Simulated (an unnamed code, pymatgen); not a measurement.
# Which functional gets the lattice constants of TiSi₂ right?

TiSi₂, orthorhombic, space group Fddd (No. 70), with a = 4.800 Å, b = 8.268 Å and c = 8.552 Å, as measured (the cell is taken from the Crystallography Open Database). The cell and the atoms were relaxed at zero pressure with eight functionals in the unnamed code.

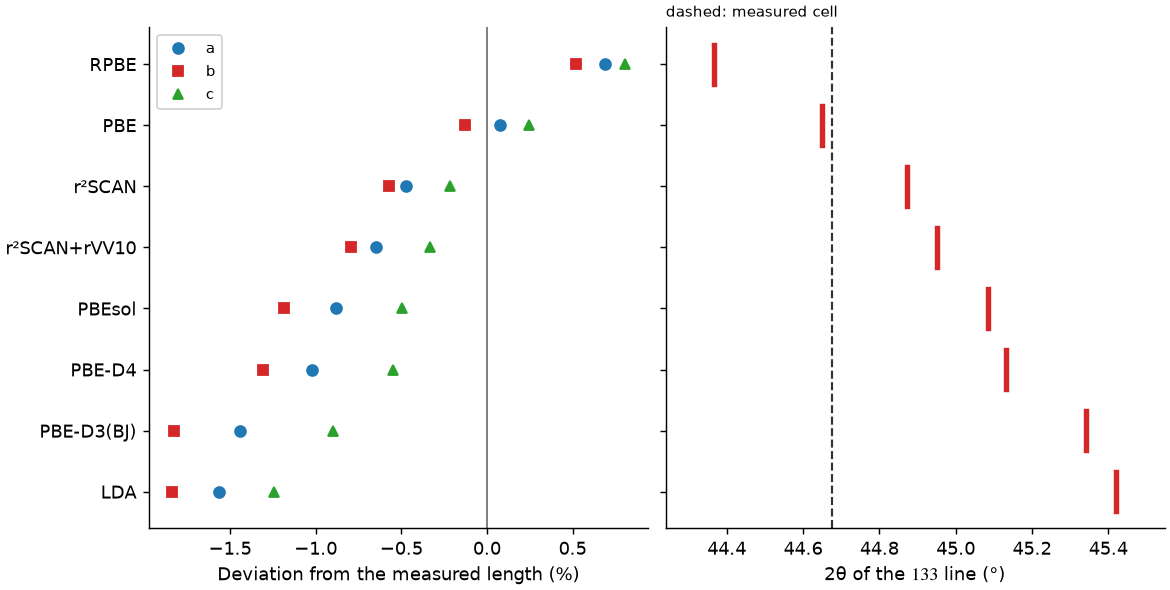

PBE comes closest to the measured volume (+0.2 %); LDA gives the smallest cell (−4.6 %) and RPBE the largest (+2.0 %). LDA, PBEsol and PBE follow in their usual order: LDA binds most strongly, PBE least. The dispersion correction in PBE-D3(BJ) makes the cell's volume 4.3 % smaller than with PBE alone. In a powder pattern that matters: with X-rays of 1.39222 Å the (133) line stands at 44.68° for the measured cell and between 44.37° and 45.42° for the computed ones. The computed cells leave out thermal expansion and zero-point motion, which usually make a real cell slightly larger; the temperature of the measurement isn't recorded.

```
  functional  a (Å)  b (Å)  c (Å)  volume (%)
    measured  4.800  8.268  8.552            
         LDA  4.725  8.116  8.446        −4.6
  PBE-D3(BJ)  4.731  8.117  8.475        −4.1
      PBE-D4  4.751  8.160  8.505        −2.9
      PBEsol  4.758  8.170  8.509        −2.5
r²SCAN+rVV10  4.769  8.202  8.524        −1.8
      r²SCAN  4.777  8.220  8.534        −1.3
         PBE  4.804  8.257  8.573        +0.2
        RPBE  4.833  8.311  8.621        +2.0
```

Wall times of the underlying runs (TiSi2), all on 4 threads of Arm Neoverse V2, shared host:

| program | run | level | atoms | k-mesh | cutoff | wall time |
| --- | --- | --- | --- | --- | --- | --- |
| pymatgen | X-ray powder pattern | – | – | – | – | 1.5 s |
| unnamed code | cell relaxation | PBE | 6 | 9×9×9 | 420 eV | 20 s |
| unnamed code | cell relaxation | LDA | 6 | 9×9×9 | 420 eV | 23 s |
| unnamed code | cell relaxation | PBEsol | 6 | 9×9×9 | 420 eV | 18 s |
| unnamed code | cell relaxation | PBE-D3(BJ) | 6 | 9×9×9 | 420 eV | 24 s |
| unnamed code | cell relaxation | PBE-D4 | 6 | 9×9×9 | 420 eV | 18 s |
| unnamed code | cell relaxation | RPBE | 6 | 9×9×9 | 420 eV | 21 s |
| unnamed code | cell relaxation | r2SCAN | 6 | 9×9×9 | 500 eV | 44 s |
| unnamed code | cell relaxation | r2SCAN+rVV10 | 6 | 9×9×9 | 500 eV | 59 s |
